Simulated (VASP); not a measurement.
**Zr: geometry relaxation (part 1 of 2)**

System: Zr (P6₃/mmc, 2 atoms in the cell).
Method: Kohn-Sham DFT of a periodic cell, r2SCAN with rVV10, VASP PAW PBE potentials, recommended, no spin polarisation (VASP 6.6.1).

The structure derives from a Materials Project entry.

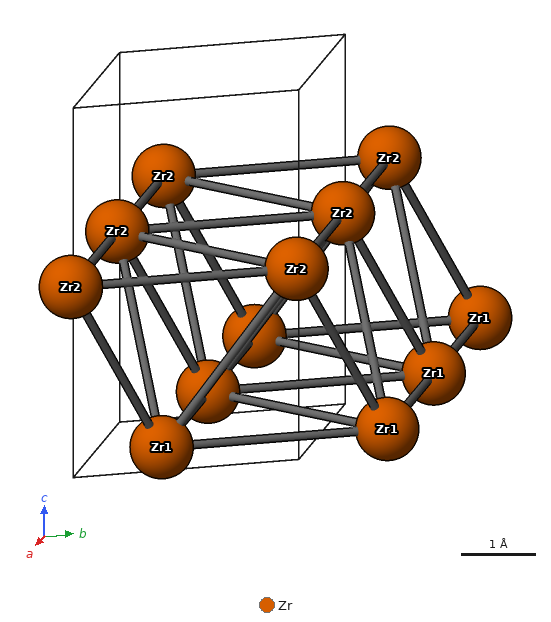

Figure 1. The input geometry (ball-and-stick view of the cell of the calculation, repeated 3 × 2 × 1, seen slightly off an axis; atoms are numbered from 1 in the order of the input). An atom can appear more than once, as a periodic image.

### Key numbers

```json
{"quantity": "outcome", "value": "converged"}
{"quantity": "space group (tolerance 0.01 Å)", "value": "P6₃/mmc (194)"}
{"quantity": "electrons treated", "value": "24"}
{"quantity": "free energy", "value": "−45.0700 eV"}
{"quantity": "gap on the k-point mesh", "value": "none (metallic)"}
{"quantity": "pressure", "value": "0.00 GPa"}
{"quantity": "final volume", "value": "46.61 Å³"}
{"quantity": "largest force (length of the vector) at the end", "value": "under 0.001 eV/Å"}
{"quantity": "final cell", "value": "a = 3.237 Å, b = 3.237 Å, c = 5.136 Å, α = 90.00°, β = 90.00°, γ = 120.00°"}
{"quantity": "hardware", "value": "1 thread of Intel Xeon @ 2.90GHz (Ice Lake), 64 GiB of memory available, shared host"}
{"quantity": "wall time", "value": "30 min"}
{"quantity": "peak memory", "value": "0.4 GiB"}
```

### INCAR
```
  ALGO = Normal
  BPARAM = 11.95
  CPARAM = 0.0093
  EDIFF = 1E-7
  EDIFFG = -0.005
  ENCUT = 600
  IBRION = 2
  ISIF = 3
  ISMEAR = 0
  IVDW_NL = 2
  LASPH = True
  LCHARG = False
  LMIXTAU = True
  LREAL = False
  LUSE_VDW = True
  LWAVE = False
  METAGGA = R2SCAN
  NELM = 60
  NSW = 90
  PREC = Accurate
  SIGMA = 0.1
```

### KPOINTS
```
k-points
0
Gamma
  15 15 8
```

### POSCAR
```
Zr
1.0
    3.2392314100      0.0000000000      0.0000000000
   -1.6196157100      2.8052566900      0.0000000000
    0.0000000000      0.0000000000      5.1722200000
Zr
2
Direct
    0.3333333300      0.6666666700      0.2500000000
    0.6666666700      0.3333333300      0.7500000000
```

Launched with:
```bash
cat potpaw_PBE.64/Zr_sv/POTCAR > POTCAR
mpirun -np 1 vasp_std > vasp.out
```

### OSZICAR
```
N       E                     dE             d eps       ncg     rms          rms(c)
DAV:   1     0.208951912592E+03    0.20895E+03   -0.15017E+04  4320   0.170E+03
DAV:   2    -0.401642268565E+02   -0.24912E+03   -0.24692E+03  5536   0.450E+02
DAV:   3    -0.580065070783E+02   -0.17842E+02   -0.17682E+02  8096   0.886E+01
DAV:   4    -0.585125036552E+02   -0.50600E+00   -0.50588E+00  4680   0.161E+01
DAV:   5    -0.585341696382E+02   -0.21666E-01   -0.21666E-01  6840   0.207E+00    0.180E+01
DAV:   6    -0.469549391704E+02    0.11579E+02   -0.10726E+01  5416   0.237E+01    0.461E+00
DAV:   7    -0.434773632685E+02    0.34776E+01   -0.17769E+00  4664   0.131E+01    0.135E+00
DAV:   8    -0.454290165100E+02   -0.19517E+01   -0.79466E-01  4432   0.109E+01    0.774E-01
DAV:   9    -0.445247715757E+02    0.90424E+00   -0.11570E+00  4320   0.109E+01    0.788E-01
DAV:  10    -0.444675031503E+02    0.57268E-01   -0.26890E-01  4632   0.448E+00    0.804E-01
DAV:  11    -0.450684441734E+02   -0.60094E+00   -0.35830E-01  4768   0.456E+00    0.384E-01
DAV:  12    -0.450634260212E+02    0.50182E-02   -0.14659E-02  6584   0.120E+00    0.284E-01
DAV:  13    -0.450730683120E+02   -0.96423E-02   -0.31455E-03  4696   0.655E-01    0.111E-01
DAV:  14    -0.450686250568E+02    0.44433E-02   -0.28626E-03  5016   0.444E-01    0.935E-02
DAV:  15    -0.450680929023E+02    0.53215E-03   -0.50552E-04  5576   0.205E-01    0.596E-02
DAV:  16    -0.450685531297E+02   -0.46023E-03   -0.13792E-03  4600   0.295E-01    0.325E-02
DAV:  17    -0.450685328926E+02    0.20237E-04   -0.56423E-05  6440   0.551E-02    0.313E-02
DAV:  18    -0.450685075691E+02    0.25323E-04   -0.69795E-06  5168   0.221E-02    0.287E-02
DAV:  19    -0.450685352152E+02   -0.27646E-04   -0.73226E-05  4736   0.802E-02    0.175E-02
DAV:  20    -0.450685283726E+02    0.68426E-05   -0.96124E-06  5112   0.293E-02    0.191E-02
DAV:  21    -0.450685289158E+02   -0.54319E-06   -0.41603E-07  5272   0.507E-03    0.186E-02
DAV:  22    -0.450685309306E+02   -0.20147E-05   -0.39462E-06  5176   0.176E-02    0.779E-03
DAV:  23    -0.450685302214E+02    0.70919E-06   -0.30606E-06  6608   0.171E-02    0.264E-03
DAV:  24    -0.450685318175E+02   -0.15961E-05   -0.18853E-07  3248   0.447E-03    0.350E-03
DAV:  25    -0.450685313673E+02    0.45024E-06   -0.16718E-07  2768   0.500E-03    0.308E-04
DAV:  26    -0.450685319208E+02   -0.55353E-06   -0.63244E-08  2416   0.323E-03    0.840E-05
DAV:  27    -0.450685316087E+02    0.31209E-06   -0.12557E-08  2440   0.118E-03    0.261E-04
DAV:  28    -0.450685316852E+02   -0.76525E-07   -0.29347E-09  2424   0.550E-04
   1 F= -.45068532E+02 E0= -.45064551E+02  d E =-.450685E+02
       N       E                     dE             d eps       ncg     rms          rms(c)
DAV:   1    -0.451181553376E+02   -0.49624E-01   -0.21452E+00  4688   0.161E+01    0.214E+00
DAV:   2    -0.450764402786E+02    0.41715E-01   -0.17698E-01  4616   0.417E+00    0.776E-01
DAV:   3    -0.450660834457E+02    0.10357E-01   -0.69002E-02  6256   0.219E+00    0.429E-01
DAV:   4    -0.450673357131E+02   -0.12523E-02   -0.13309E-02  5216   0.110E+00    0.173E-01
DAV:   5    -0.450666708252E+02    0.66489E-03   -0.13285E-02  4352   0.117E+00    0.582E-02
DAV:   6    -0.450685674181E+02   -0.18966E-02   -0.28949E-03  4968   0.500E-01    0.507E-02
DAV:   7    -0.450687866222E+02   -0.21920E-03   -0.40331E-04  6776   0.147E-01    0.351E-02
DAV:   8    -0.450688037407E+02   -0.17118E-04   -0.12616E-04  6264   0.118E-01    0.109E-02
DAV:   9    -0.450687976870E+02    0.60536E-05   -0.20719E-05  6088   0.473E-02    0.400E-03
DAV:  10    -0.450687954710E+02    0.22160E-05   -0.13616E-06  6144   0.102E-02    0.448E-03
DAV:  11    -0.450688002934E+02   -0.48224E-05   -0.24378E-06  4584   0.163E-02    0.680E-04
DAV:  12    -0.450687987088E+02    0.15846E-05   -0.17806E-07  3312   0.365E-03    0.141E-04
DAV:  13    -0.450687992046E+02   -0.49577E-06   -0.32529E-08  2448   0.156E-03    0.170E-04
DAV:  14    -0.450687992524E+02   -0.47836E-07   -0.13492E-08  2424   0.980E-04
   2 F= -.45068799E+02 E0= -.45064907E+02  d E =-.267567E-03
       N       E                     dE             d eps       ncg     rms          rms(c)
DAV:   1    -0.450805830811E+02   -0.11784E-01   -0.47450E-01  4664   0.760E+00    0.982E-01
DAV:   2    -0.450715938130E+02    0.89893E-02   -0.40537E-02  4656   0.197E+00    0.370E-01
DAV:   3    -0.450694109792E+02    0.21828E-02   -0.15674E-02  6280   0.105E+00    0.197E-01
DAV:   4    -0.450693675439E+02    0.43435E-04   -0.32571E-03  5152   0.545E-01    0.816E-02
DAV:   5    -0.450696423602E+02   -0.27482E-03   -0.28904E-03  4336   0.548E-01    0.278E-02
DAV:   6    -0.450697997983E+02   -0.15744E-03   -0.65346E-04  5352   0.232E-01    0.262E-02
DAV:   7    -0.450698505610E+02   -0.50763E-04   -0.11599E-04  6592   0.837E-02    0.141E-02
DAV:   8    -0.450698381966E+02    0.12364E-04   -0.14602E-05  6288   0.406E-02    0.270E-03
DAV:   9    -0.450698399300E+02   -0.17334E-05   -0.20057E-06  4888   0.146E-02    0.265E-03
DAV:  10    -0.450698407524E+02   -0.82238E-06   -0.13573E-07  3616   0.355E-03    0.178E-03
DAV:  11    -0.450698386261E+02    0.21262E-05   -0.56986E-07  3408   0.770E-03    0.569E-04
DAV:  12    -0.450698392907E+02   -0.66455E-06   -0.55576E-08  2480   0.227E-03    0.115E-04
DAV:  13    -0.450698391191E+02    0.17154E-06   -0.13878E-08  2384   0.108E-03    0.774E-05
DAV:  14    -0.450698390891E+02    0.30096E-07   -0.57982E-09  2360   0.617E-04
   3 F= -.45069839E+02 E0= -.45065914E+02  d E =-.130740E-02
       N       E                     dE             d eps       ncg     rms          rms(c)
DAV:   1    -0.450706970475E+02   -0.85793E-03   -0.55063E-02  4320   0.229E+00    0.170E-01
DAV:   2    -0.450699342898E+02    0.76276E-03   -0.22545E-03  5136   0.368E-01    0.793E-02
DAV:   3    -0.450699615123E+02   -0.27223E-04   -0.58311E-04  4872   0.239E-01    0.262E-02
DAV:   4    -0.450699801623E+02   -0.18650E-04   -0.11374E-04  6896   0.837E-02    0.165E-02
DAV:   5    -0.450699832174E+02   -0.30551E-05   -0.50340E-05  4664   0.686E-02    0.772E-03
DAV:   6    -0.450699835871E+02   -0.36967E-06   -0.28903E-05  4512   0.531E-02    0.211E-03
DAV:   7    -0.450699868704E+02   -0.32833E-05   -0.76226E-06  4576   0.257E-02    0.131E-03
DAV:   8    -0.450699857210E+02    0.11494E-05   -0.68042E-07  3856   0.841E-03    0.466E-04
DAV:   9    -0.450699862469E+02   -0.52599E-06   -0.13077E-07  2720   0.386E-03    0.128E-04
DAV:  10    -0.450699859792E+02    0.26771E-06   -0.18856E-08  2344   0.136E-03    0.886E-05
DAV:  11    -0.450699860615E+02   -0.82255E-07   -0.31332E-09  2368   0.424E-04
   4 F= -.45069986E+02 E0= -.45066108E+02  d E =-.146972E-03
       N       E                     dE             d eps       ncg     rms          rms(c)
DAV:   1    -0.450700998743E+02   -0.11390E-03   -0.78209E-03  4320   0.863E-01    0.641E-02
DAV:   2    -0.450699923689E+02    0.10751E-03   -0.31908E-04  5144   0.139E-01    0.299E-02
DAV:   3    -0.450699976830E+02   -0.53141E-05   -0.82549E-05  4840   0.900E-02    0.985E-03
DAV:   4    -0.450699985509E+02   -0.86792E-06   -0.16254E-05  6920   0.317E-02    0.618E-03
DAV:   5    -0.450699998915E+02   -0.13406E-05   -0.71350E-06  4632   0.258E-02    0.289E-03
DAV:   6    -0.450699986062E+02    0.12853E-05   -0.40746E-06  4536   0.199E-02    0.794E-04
DAV:   7    -0.450699995463E+02   -0.94018E-06   -0.10859E-06  4424   0.971E-03    0.494E-04
DAV:   8    -0.450699991336E+02    0.41276E-06   -0.92799E-08  2448   0.321E-03    0.161E-04
DAV:   9    -0.450699993226E+02   -0.18904E-06   -0.20285E-08  2368   0.144E-03    0.470E-05
DAV:  10    -0.450699992267E+02    0.95938E-07   -0.32155E-09  2264   0.515E-04
   5 F= -.45069999E+02 E0= -.45066138E+02  d E =-.160138E-03
```

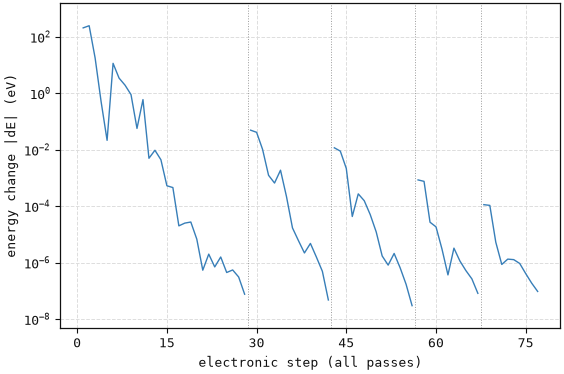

Figure 2. Convergence of the self-consistent field: energy change |dE| against the electronic step. Each stretch between dotted lines is the SCF of one geometry step of a relaxation. The 5 ionic steps take 10 to 28 electronic steps each. The density is held fixed in the first few steps, and dE rises again when its update begins.

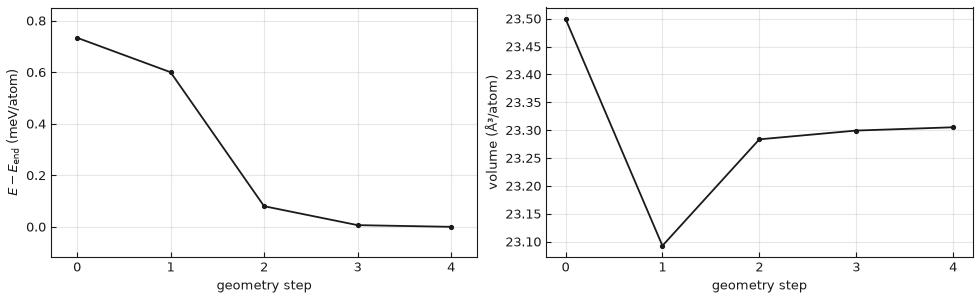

Figure 3. Progress of the relaxation, step by step (steps are counted from 0).

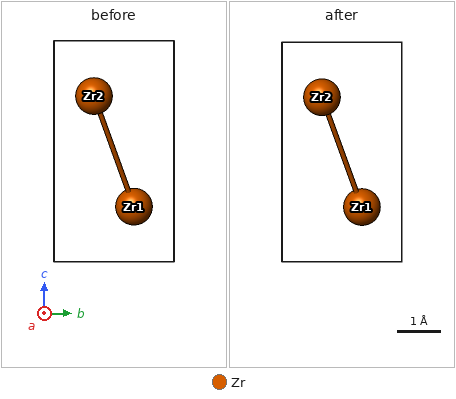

Figure 4. Before (left) and after (right) the relaxation, at one scale (ball-and-stick view of the cell of the calculation, along the a axis). No atom moves by more than 0.005 Å relative to the cell. Cell: a = b 3.239 → 3.237 Å (−0.1 %), c 5.172 → 5.136 Å (−0.7 %). Volume −0.8 %. Distances before and after: Zr1–Zr2 3.191 → 3.176 Å. The space group stays P6_3/mmc (No. 194). Over 4 geometry steps the energy falls by 0.7 meV per atom. All forces vanish by symmetry, so only the cell relaxes. (Atoms are counted from 1 in the order of the input.)

### Parts of OUTCAR
```
BPARAM = 11.95
   EDIFF = 1E-7
   EDIFFG = -0.005
   ENCUT = 600
   IBRION = 2
   ISIF = 3
   ISMEAR = 0
   IVDW_NL = 2
   LASPH = True
   LREAL = False
   METAGGA = R2SCAN
   NELM = 60
   NSW = 90
   PREC = Accurate

 ion  position               nearest neighbor table
   1  0.333  0.667  0.250-   2 3.19   2 3.19   2 3.19   2 3.19   2 3.19   2 3.19
   2  0.667  0.333  0.750-   1 3.19   1 3.19   1 3.19   1 3.19   1 3.19   1 3.19

  LATTYP: Found a hexagonal cell.
 ALAT       =     3.2392314100
 C/A-ratio  =     1.5967429755

  Lattice vectors:

 A1 = (   3.2392314100,   0.0000000000,   0.0000000000)
 A2 = (  -1.6196157100,   2.8052566900,   0.0000000000)
 A3 = (   0.0000000000,   0.0000000000,   5.1722200000)

Analysis of symmetry for initial positions (statically):
=====================================================================
 Subroutine PRICEL returns:
 Original cell was already a primitive cell.

 Routine SETGRP: Setting up the symmetry group for a
 hexagonal supercell.

 Subroutine GETGRP returns: Found 24 space group operations
 (whereof 12 operations were pure point group operations)
 out of a pool of 24 trial point group operations.

The static configuration has the point symmetry D_3d.
 The point group associated with its full space group is D_6h.

Analysis of symmetry for dynamics (positions and initial velocities):
=====================================================================
 Subroutine PRICEL returns:
 Original cell was already a primitive cell.

 Routine SETGRP: Setting up the symmetry group for a
 hexagonal supercell.

 Subroutine GETGRP returns: Found 24 space group operations
 (whereof 12 operations were pure point group operations)
 out of a pool of 24 trial point group operations.

The dynamic configuration has the point symmetry D_3d.
 The point group associated with its full space group is D_6h.

 Subroutine INISYM returns: Found 24 space group operations
 (whereof 12 operations are pure point group operations),
 and found     1 'primitive' translations

----------------------------------------------------------------------------------------

                                     Primitive cell

  volume of cell :      46.9993

  direct lattice vectors                    reciprocal lattice vectors
     3.239231410  0.000000000  0.000000000     0.308715208  0.178236809  0.000000000
    -1.619615710  2.805256690  0.000000000     0.000000000  0.356473617  0.000000000
     0.000000000  0.000000000  5.172220000     0.000000000  0.000000000  0.193340577

  length of vectors
     3.239231410  3.239231413  5.172220000     0.356473618  0.356473617  0.193340577

  position of ions in fractional coordinates (direct lattice)
     0.333333330  0.666666670  0.250000000
     0.666666670  0.333333330  0.750000000

  ion indices of the primitive-cell ions
   primitive index   ion index
                 1           1
                 2           2

----------------------------------------------------------------------------------------

 KPOINTS: k-points

Automatic generation of k-mesh.
 Grid dimensions read from file:
 generate k-points for:   15   15    8

 Generating k-lattice:

  Cartesian coordinates                     Fractional coordinates (reciprocal lattice)
     0.020581014  0.011882454  0.000000000     0.066666667 -0.000000000  0.000000000
     0.000000000  0.023764908  0.000000000     0.000000000  0.066666667  0.000000000
     0.000000000  0.000000000  0.024167572     0.000000000  0.000000000  0.125000000

  Length of vectors
     0.023764908  0.023764908  0.024167572

  Shift w.r.t. Gamma in fractional coordinates (k-lattice)
     0.000000000  0.000000000  0.000000000

 Subroutine IBZKPT returns following result:
 ===========================================

 Found    135 irreducible k-points:

 Following reciprocal coordinates:
            Coordinates               Weight
  0.000000  0.000000  0.000000      1.000000
  0.066667 -0.000000  0.000000      6.000000
  0.133333 -0.000000  0.000000      6.000000
  0.200000  0.000000  0.000000      6.000000
  0.266667 -0.000000  0.000000      6.000000
  0.333333 -0.000000  0.000000      6.000000
  0.400000 -0.000000  0.000000      6.000000
  0.466667 -0.000000  0.000000      6.000000
  0.066667  0.066667  0.000000      6.000000
  0.133333  0.066667  0.000000     12.000000
  0.200000  0.066667  0.000000     12.000000
  0.266667  0.066667  0.000000     12.000000
  0.333333  0.066667  0.000000     12.000000
  0.400000  0.066667  0.000000     12.000000
  0.466667  0.066667  0.000000      6.000000
  0.133333  0.133333  0.000000      6.000000
  0.200000  0.133333  0.000000     12.000000
  0.266667  0.133333  0.000000     12.000000
  0.333333  0.133333  0.000000     12.000000
  0.400000  0.133333  0.000000     12.000000
  0.200000  0.200000  0.000000      6.000000
  0.266667  0.200000  0.000000     12.000000
  0.333333  0.200000  0.000000     12.000000
  0.400000  0.200000  0.000000      6.000000
 [... further k-points ...]
```
